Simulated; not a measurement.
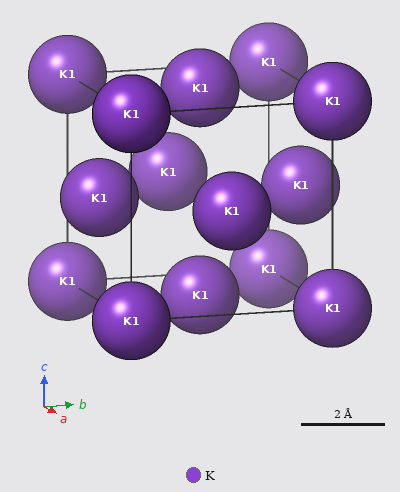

The input geometry (spheres-only view of the cell 4 times as large as that of the calculation, set on its symmetry axes, seen slightly off an axis; atoms are numbered from 1 in the order of the input).

## Geometry relaxation of K (part 1 of 2)

System: K (Fm-3m, 1 atom in the cell).
Method: DFT PBEsol, scalar-relativistic, plane waves, PAW, no spin polarisation.

The structure was made by swapping elements on the sites of another compound; it need not be a known phase. It belongs to a series of runs on one base structure; here: Ag -> K on all its sites, cell and atoms relaxed. Figures and captions count atoms from 1; the log counts them from 0 in places.

### Input file
```yaml
crystal:
  lattice:
    - [0.0, 2.5638299086, 2.5638299086]
    - [2.5638299086, 0.0, 2.5638299086]
    - [2.5638299086, 2.5638299086, 0.0]
  atoms:
    - { symbol: K, position: [0.0, 0.0, 0.0] }
basis:
  ecutwfc: 420
kpoints:
  mp_grid: { grid: [6, 6, 6] }
hamiltonian:
  xc: pbesol
scf:
  occupations: { method: gaussian, width: 0.1 }
output:
  forces: true
  stress: true
  eigenvalues: true
relax:
  adjacent_minimum: "off"
  f_tol: 0.05
  max_steps: 60
  cell: { stress_tol: 0.5 }
```

Machine: 1 thread of Intel Xeon (Granite Rapids), 176 GiB of memory available, shared host.

Launched with:
```bash
dft run input.yaml --threads 1 --pin off --max-ram 2560MiB --backend cpu --events-out ev --progress --plain --runs-dir out
```

### What the program printed
```
Engine: dft, x86_64-unknown-linux-gnu
Pseudopotentials: kind: paw
Pseudopotential: K, paw, valence charge 9, recommended cutoff 420 eV (normal), K.paw
Functional definition: PBEsol
  exchange = pbesol_x
  correlation = pbesol_c
Crystal: 1 atoms, lattice volume = 33.705 Å³
Basis set: ecut = 420 eV, 645 PW (Γ), exchange–correlation on 50×50×50 points (8 copies of the dense FFT grid, shifted against one another)
Bands: 9, of which v1, the nominal top of the filled ones, is band 5 counted from 1 (4 counted from 0)
Symmetry: 48 space group operations
Space group: Fm-3m (ITA 225), of the structure as read, at distance tolerance 3.2e-5 Å
k-points: 16 of 216
Non-local potential: K, projectors of the file, l = 0: 3, l = 1: 2, l = 2: 2
PAW form: soft (Blöchl's): semilocal exchange-correlation on the pseudo side does not see the compensation charge
PAW frozen core: K, regenerated for the run's functional, and the local potential with it (the file was generated under x = pbe(κ = 0.804, μ = 0.2195149727645171), c = pbe(β = 0.06672455060314922))
PAW one-centre angular grid: K, 110 points (default); XC on 64 Gauss nodes
Initial density: superposition of atomic densities (neutral atoms: chi_scale 0, normalization atom), corrected by the library's trained network
Initial wavefunctions: pseudopotential atomic-orbital guess
Functional: x = pbesol(κ = 0.804, μ = 0.12345679012345678), c = pbesol(β = 0.046)
SCF iter   1: F=—  HF=-1515.299321 eV  |F-HF|=—  |Δ(HF+E_count)|=         —  Δρ=2.72e-3  dr2=2.59e-3  ethr=1.77e-3  ⟨swp⟩=5.1  Hψ=1044  notcnv=0
preconditioner: auto → none  [metal: Δε(μ)=0.042 eV  Ē_g=17.371 eV  σ=0.100 eV  W_gap=0.23  n_scr=8 (ndim 8)  ℏωp=16.9 eV  f_vac=0.000  D(μ)=1.69/eV (n_scr^D=14)  sad-step TF]
SCF iter   2: F=—  HF=-1515.298652 eV  |F-HF|=—  |Δ(HF+E_count)|=   6.69e-4  Δρ=1.62e-3  dr2=1.01e-3  ethr=2.87e-5  ⟨swp⟩=1.9  Hψ=315  notcnv=0
SCF iter   3: F=—  HF=-1515.298531 eV  |F-HF|=—  |Δ(HF+E_count)|=   1.21e-4  Δρ=1.79e-4  dr2=9.71e-6  ethr=1.12e-5  ⟨swp⟩=2.4  Hψ=219  notcnv=0
SCF iter   4: F=—  HF=-1515.298539 eV  |F-HF|=—  |Δ(HF+E_count)|=   7.44e-6  Δρ=1.94e-5  dr2=1.55e-7  ethr=1.08e-7  ⟨swp⟩=1.7  Hψ=156  notcnv=0
iter 5 did not close the SCF: its close was put off for the readings that it lacked (scf_convergence_deferred on its scf_iter line)
SCF iter   5: F=-1515.298539 eV  HF=-1515.298539 eV  |F-HF|=2.61e-10  |Δ(HF+E_count)|=   1.22e-7  Δρ=1.77e-6  dr2=2.90e-10  ethr=1.73e-9  ⟨swp⟩=2.6  Hψ=216  notcnv=0
SCF iter   6: F=-1515.298539 eV  HF=-1515.298539 eV  |F-HF|=4.55e-13  |Δ(HF+E_count)|=  2.99e-10  Δρ=1.10e-7  dr2=8.42e-13  ethr=3.22e-12  ⟨swp⟩=1.6  Hψ=482  notcnv=0
SCF 1 converged in 6 iterations: F = -1515.298539 eV  dr2 = 8.42e-13
  greatest PAW one-centre occupation: 0.989 electrons in one spin orbital (limit 2), on the K atom at site 0 (counted from 0), in its partial waves of l = 0
relax step   1: F+E_penalty+E_count = -1515.29853887 eV  Δ(F+E_penalty+E_count) = +0.000e0 eV  max|allowed force component| = 0.000e0 eV/Å  Δτ_max = 0.0000 Å  P = +10.991 GPa  Ω = 33.705 Å³  (6 SCF iters, dr2 threshold 1.00e-7 eV, accepted)
Crystal: 1 atoms, lattice volume = 38.879 Å³
Basis set: ecut = 420 eV, 749 PW (Γ), exchange–correlation on 50×50×50 points (8 copies of the dense FFT grid, shifted against one another)
Initial density: handed on by an earlier stage of this run
Initial wavefunctions: those handed on with the density
iter 1 solved again at ethr=2.99e-5 eV; its pass at ethr=3.10e-3 eV (dr2=2.69e-3 eV) is discarded
SCF iter   1: F=—  HF=-1515.587039 eV  |F-HF|=—  |Δ(HF+E_count)|=         —  Δρ=1.86e-3  dr2=2.72e-3  ethr=2.99e-5  ⟨swp⟩=1.1  Hψ=1194  notcnv=0
preconditioner: auto → none  [insulator: Δε(μ)=0.228 eV  Ē_g=4.844 eV  σ=0.100 eV  W_gap=0.79  n_scr=8 (ndim 8)  ℏωp=6.0 eV  f_vac=0.000  D(μ)=0.97/eV (n_scr^D=8)  ε∞_Penn≈2.5]
SCF iter   2: F=—  HF=-1515.586056 eV  |F-HF|=—  |Δ(HF+E_count)|=   9.83e-4  Δρ=8.59e-4  dr2=3.28e-4  ethr=2.99e-5  ⟨swp⟩=2.7  Hψ=222  notcnv=0
SCF iter   3: F=—  HF=-1515.586009 eV  |F-HF|=—  |Δ(HF+E_count)|=   4.72e-5  Δρ=2.33e-4  dr2=1.91e-5  ethr=3.64e-6  ⟨swp⟩=1.0  Hψ=144  notcnv=0
SCF iter   4: F=—  HF=-1515.586010 eV  |F-HF|=—  |Δ(HF+E_count)|=   1.23e-6  Δρ=2.32e-5  dr2=5.39e-8  ethr=1.11e-9  ⟨swp⟩=4.4  Hψ=932  notcnv=0
SCF iter   5: F=-1515.586010 eV  HF=-1515.586010 eV  |F-HF|=2.84e-9  |Δ(HF+E_count)|=   3.90e-8  Δρ=4.69e-6  dr2=3.68e-9  ethr=5.99e-10  ⟨swp⟩=2.0  Hψ=495  notcnv=0
SCF 2 converged in 5 iterations: F = -1515.586010 eV  dr2 = 3.68e-9
  greatest PAW one-centre occupation: 0.988 electrons in one spin orbital (limit 2), on the K atom at site 0 (counted from 0), in its partial waves of l = 0
relax step   2: F+E_penalty+E_count = -1515.58601026 eV  Δ(F+E_penalty+E_count) = -2.875e-1 eV  max|allowed force component| = 0.000e0 eV/Å  Δτ_max = 0.0000 Å  P = +7.009 GPa  Ω = 38.879 Å³  energy of the carried Pulay correction = -5.280e-5 eV  (5 SCF iters, dr2 threshold 1.00e-7 eV, accepted)
Crystal: 1 atoms, lattice volume = 44.557 Å³
Basis set: ecut = 420 eV, 893 PW (Γ), exchange–correlation on 50×50×50 points (8 copies of the dense FFT grid, shifted against one another)
iter 1 solved again at ethr=2.37e-5 eV; its pass at ethr=3.10e-3 eV (dr2=2.13e-3 eV) is discarded
SCF iter   1: F=—  HF=-1515.780826 eV  |F-HF|=—  |Δ(HF+E_count)|=         —  Δρ=1.49e-3  dr2=2.12e-3  ethr=2.37e-5  ⟨swp⟩=1.0  Hψ=1208  notcnv=0
preconditioner: auto → none  [insulator: Δε(μ)=0.354 eV  Ē_g=4.720 eV  σ=0.100 eV  W_gap=0.80  n_scr=8 (ndim 8)  ℏωp=5.6 eV  f_vac=0.000  D(μ)=0.95/eV (n_scr^D=8)  ε∞_Penn≈2.4]
SCF iter   2: F=—  HF=-1515.780066 eV  |F-HF|=—  |Δ(HF+E_count)|=   7.60e-4  Δρ=7.40e-4  dr2=2.97e-4  ethr=2.36e-5  ⟨swp⟩=2.0  Hψ=213  notcnv=0
SCF iter   3: F=—  HF=-1515.780007 eV  |F-HF|=—  |Δ(HF+E_count)|=   5.96e-5  Δρ=1.51e-4  dr2=1.23e-5  ethr=3.30e-6  ⟨swp⟩=1.0  Hψ=144  notcnv=0
SCF iter   4: F=—  HF=-1515.780005 eV  |F-HF|=—  |Δ(HF+E_count)|=   1.91e-6  Δρ=1.97e-5  dr2=5.77e-8  ethr=1.11e-9  ⟨swp⟩=4.5  Hψ=827  notcnv=0
SCF iter   5: F=-1515.780005 eV  HF=-1515.780005 eV  |F-HF|=1.65e-10  |Δ(HF+E_count)|=   3.76e-8  Δρ=1.95e-6  dr2=5.77e-10  ethr=6.41e-10  ⟨swp⟩=1.6  Hψ=434  notcnv=0
SCF 3 converged in 5 iterations: F = -1515.780005 eV  dr2 = 5.77e-10
relax step   3: F+E_penalty+E_count = -1515.78000467 eV  Δ(F+E_penalty+E_count) = -1.940e-1 eV  max|allowed force component| = 0.000e0 eV/Å  Δτ_max = 0.0000 Å  P = +4.171 GPa  Ω = 44.557 Å³  energy of the carried Pulay correction = -1.028e-4 eV  (5 SCF iters, dr2 threshold 1.00e-7 eV, accepted)
Crystal: 1 atoms, lattice volume = 50.762 Å³
Basis set: ecut = 420 eV, 965 PW (Γ), exchange–correlation on 50×50×50 points (8 copies of the dense FFT grid, shifted against one another)
iter 1 solved again at ethr=1.64e-5 eV; its pass at ethr=3.10e-3 eV (dr2=1.48e-3 eV) is discarded
SCF iter   1: F=—  HF=-1515.901342 eV  |F-HF|=—  |Δ(HF+E_count)|=         —  Δρ=1.23e-3  dr2=1.47e-3  ethr=1.64e-5  ⟨swp⟩=1.0  Hψ=1198  notcnv=0
preconditioner: auto → none  [insulator: Δε(μ)=0.399 eV  Ē_g=4.567 eV  σ=0.100 eV  W_gap=0.80  n_scr=8 (ndim 8)  ℏωp=5.2 eV  f_vac=0.000  D(μ)=0.96/eV (n_scr^D=0)  ε∞_Penn≈2.3]
SCF iter   2: F=—  HF=-1515.900802 eV  |F-HF|=—  |Δ(HF+E_count)|=   5.41e-4  Δρ=6.17e-4  dr2=2.18e-4  ethr=1.63e-5  ⟨swp⟩=2.0  Hψ=204  notcnv=0
SCF iter   3: F=—  HF=-1515.900744 eV  |F-HF|=—  |Δ(HF+E_count)|=   5.81e-5  Δρ=9.58e-5  dr2=6.82e-6  ethr=2.43e-6  ⟨swp⟩=1.0  Hψ=144  notcnv=0
SCF iter   4: F=—  HF=-1515.900751 eV  |F-HF|=—  |Δ(HF+E_count)|=   7.07e-6  Δρ=1.51e-5  dr2=4.37e-8  ethr=1.11e-9  ⟨swp⟩=4.1  Hψ=741  notcnv=0
SCF iter   5: F=-1515.900751 eV  HF=-1515.900751 eV  |F-HF|=7.41e-11  |Δ(HF+E_count)|=   4.21e-8  Δρ=8.69e-7  dr2=2.10e-10  ethr=4.85e-10  ⟨swp⟩=1.6  Hψ=438  notcnv=0
SCF 4 converged in 5 iterations: F = -1515.900751 eV  dr2 = 2.10e-10
relax step   4: F+E_penalty+E_count = -1515.90075091 eV  Δ(F+E_penalty+E_count) = -1.207e-1 eV  max|allowed force component| = 0.000e0 eV/Å  Δτ_max = 0.0000 Å  P = +2.203 GPa  Ω = 50.762 Å³  energy of the carried Pulay correction = -1.499e-4 eV  (5 SCF iters, dr2 threshold 1.00e-7 eV, accepted)
Crystal: 1 atoms, lattice volume = 57.518 Å³
Basis set: ecut = 420 eV, 1139 PW (Γ), exchange–correlation on 50×50×50 points (8 copies of the dense FFT grid, shifted against one another)
iter 1 solved again at ethr=1.10e-5 eV; its pass at ethr=3.10e-3 eV (dr2=9.90e-4 eV) is discarded
SCF iter   1: F=—  HF=-1515.960743 eV  |F-HF|=—  |Δ(HF+E_count)|=         —  Δρ=1.20e-3  dr2=9.83e-4  ethr=1.10e-5  ⟨swp⟩=1.1  Hψ=1212  notcnv=0
preconditioner: auto → none  [insulator: Δε(μ)=0.386 eV  Ē_g=4.398 eV  σ=0.100 eV  W_gap=0.80  n_scr=8 (ndim 8)  ℏωp=4.9 eV  f_vac=0.000  D(μ)=0.96/eV (n_scr^D=0)  ε∞_Penn≈2.2]
SCF iter   2: F=—  HF=-1515.960377 eV  |F-HF|=—  |Δ(HF+E_count)|=   3.67e-4  Δρ=5.93e-4  dr2=1.65e-4  ethr=1.09e-5  ⟨swp⟩=1.9  Hψ=194  notcnv=0
SCF iter   3: F=—  HF=-1515.960321 eV  |F-HF|=—  |Δ(HF+E_count)|=   5.58e-5  Δρ=5.51e-5  dr2=2.78e-6  ethr=1.83e-6  ⟨swp⟩=1.0  Hψ=144  notcnv=0
SCF iter   4: F=—  HF=-1515.960334 eV  |F-HF|=—  |Δ(HF+E_count)|=   1.32e-5  Δρ=1.07e-5  dr2=2.87e-8  ethr=1.11e-9  ⟨swp⟩=3.9  Hψ=754  notcnv=0
SCF iter   5: F=-1515.960334 eV  HF=-1515.960334 eV  |F-HF|=9.55e-11  |Δ(HF+E_count)|=   4.11e-8  Δρ=5.98e-7  dr2=1.67e-10  ethr=3.19e-10  ⟨swp⟩=1.0  Hψ=425  notcnv=0
SCF 5 converged in 5 iterations: F = -1515.960334 eV  dr2 = 1.67e-10
relax step   5: F+E_penalty+E_count = -1515.96033415 eV  Δ(F+E_penalty+E_count) = -5.958e-2 eV  max|allowed force component| = 0.000e0 eV/Å  Δτ_max = 0.0000 Å  P = +0.695 GPa  Ω = 57.518 Å³  energy of the carried Pulay correction = -1.941e-4 eV  (5 SCF iters, dr2 threshold 1.00e-7 eV, accepted)
Crystal: 1 atoms, lattice volume = 61.274 Å³
Basis set: ecut = 420 eV, 1243 PW (Γ), exchange–correlation on 50×50×50 points (8 copies of the dense FFT grid, shifted against one another)
iter 1 solved again at ethr=1.99e-6 eV; its pass at ethr=3.10e-3 eV (dr2=1.79e-4 eV) is discarded
SCF iter   1: F=—  HF=-1515.968296 eV  |F-HF|=—  |Δ(HF+E_count)|=         —  Δρ=6.95e-4  dr2=1.97e-4  ethr=1.99e-6  ⟨swp⟩=1.9  Hψ=1215  notcnv=0
preconditioner: auto → none  [insulator: Δε(μ)=0.378 eV  Ē_g=4.312 eV  σ=0.100 eV  W_gap=0.80  n_scr=8 (ndim 8)  ℏωp=4.7 eV  f_vac=0.000  D(μ)=0.97/eV (n_scr^D=0)  ε∞_Penn≈2.2]
SCF iter   2: F=—  HF=-1515.968222 eV  |F-HF|=—  |Δ(HF+E_count)|=   7.33e-5  Δρ=3.37e-4  dr2=3.75e-5  ethr=1.99e-6  ⟨swp⟩=1.0  Hψ=144  notcnv=0
SCF iter   3: F=—  HF=-1515.968215 eV  |F-HF|=—  |Δ(HF+E_count)|=   7.37e-6  Δρ=2.24e-5  dr2=3.06e-7  ethr=4.16e-7  ⟨swp⟩=2.0  Hψ=209  notcnv=0
SCF iter   4: F=-1515.968215 eV  HF=-1515.968215 eV  |F-HF|=1.11e-8  |Δ(HF+E_count)|=   4.26e-8  Δρ=4.85e-6  dr2=5.57e-9  ethr=1.11e-9  ⟨swp⟩=5.1  Hψ=805  notcnv=0
SCF 6 converged in 4 iterations: F = -1515.968215 eV  dr2 = 5.57e-9
relax step   6: F+E_penalty+E_count = -1515.96821497 eV  Δ(F+E_penalty+E_count) = -7.881e-3 eV  max|allowed force component| = 0.000e0 eV/Å  Δτ_max = 0.0000 Å  P = -0.012 GPa  Ω = 61.274 Å³  energy of the carried Pulay correction = -2.161e-4 eV  (4 SCF iters, dr2 threshold 1.00e-7 eV, accepted)
Basis set: ecut = 420 eV, 1243 PW (Γ), exchange–correlation on 60×60×60 points (8 copies of the dense FFT grid, shifted against one another)
Initial wavefunctions: pseudopotential atomic-orbital guess (no wavefunctions were taken with the density)
iter 1 solved again at ethr=4.98e-6 eV; its pass at ethr=3.10e-3 eV (dr2=4.48e-4 eV) is discarded
SCF iter   1: F=—  HF=-1516.001832 eV  |F-HF|=—  |Δ(HF+E_count)|=         —  Δρ=1.95e-3  dr2=5.29e-4  ethr=4.98e-6  ⟨swp⟩=2.6  Hψ=1384  notcnv=0
preconditioner: auto → none  [insulator: Δε(μ)=0.378 eV  Ē_g=4.304 eV  σ=0.100 eV  W_gap=0.80  n_scr=8 (ndim 8)  ℏωp=4.7 eV  f_vac=0.000  D(μ)=0.97/eV (n_scr^D=0)  ε∞_Penn≈2.2]
SCF iter   2: F=—  HF=-1516.001797 eV  |F-HF|=—  |Δ(HF+E_count)|=   3.51e-5  Δρ=8.54e-4  dr2=7.71e-5  ethr=4.98e-6  ⟨swp⟩=2.1  Hψ=208  notcnv=0
SCF iter   3: F=—  HF=-1516.001836 eV  |F-HF|=—  |Δ(HF+E_count)|=   3.91e-5  Δρ=1.78e-4  dr2=3.08e-6  ethr=8.57e-7  ⟨swp⟩=2.0  Hψ=208  notcnv=0
SCF iter   4: F=—  HF=-1516.001839 eV  |F-HF|=—  |Δ(HF+E_count)|=   3.16e-6  Δρ=1.05e-5  dr2=2.06e-8  ethr=3.42e-8  ⟨swp⟩=3.0  Hψ=217  notcnv=0
SCF iter   5: F=—  HF=-1516.001840 eV  |F-HF|=—  |Δ(HF+E_count)|=   1.19e-6  Δρ=2.72e-7  dr2=2.64e-11  ethr=1.11e-11  ⟨swp⟩=4.2  Hψ=430  notcnv=0
SCF iter   6: F=-1516.001840 eV  HF=-1516.001840 eV  |F-HF|=4.55e-13  |Δ(HF+E_count)|=  4.59e-11  Δρ=2.92e-8  dr2=2.91e-13  ethr=1.00e-12  ⟨swp⟩=1.0  Hψ=425  notcnv=0
SCF 7 converged in 6 iterations: F = -1516.001840 eV  dr2 = 2.91e-13
```

Run time: the PBEsol cell relaxation behind this took 3.6 s on one thread of Intel Xeon 6975P-C (Granite Rapids). The machine was shared, so the time is rough. The program was a development build.
